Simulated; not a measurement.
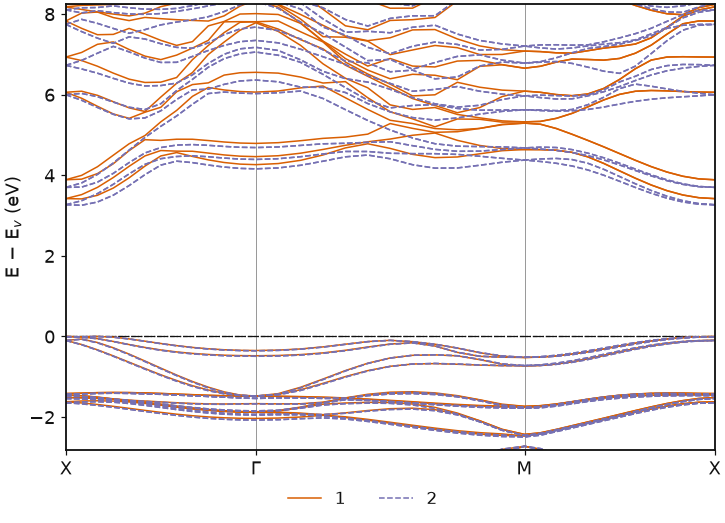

Band structures of a (001) slab cut from TlF (I4/mmm), ended by TlF planes, 8 atoms in the cell, by two methods on the same cell. Each is counted from its own valence-band top.

**Which curve is which? The methods: PBE, PBE+SOC.**

1 is PBE; 2 is PBE+SOC. PBE gives a gap of 3.41 eV along the path and PBE+SOC gives a gap of 3.25 eV along the path. Spin-orbit coupling splits levels that are degenerate without it.

Settings. PBE: DFT PBE, scalar-relativistic, plane waves, PAW, no spin polarisation, 7×7×1 k mesh, 420 eV cutoff, Gaussian smearing of 0.05 eV. PBE+SOC: DFT PBE, spin-orbit coupling, plane waves, PAW, 7×7×1 k mesh, 420 eV cutoff, Gaussian smearing of 0.05 eV.

Wall times with 8 atoms in the input: PBE single point, 54 s; PBE single point with spin-orbit coupling, 6.8 min. They ran on 2 threads of Arm Neoverse V2. This isn't a like-for-like benchmark. The hosts were shared, and the program was a development build.
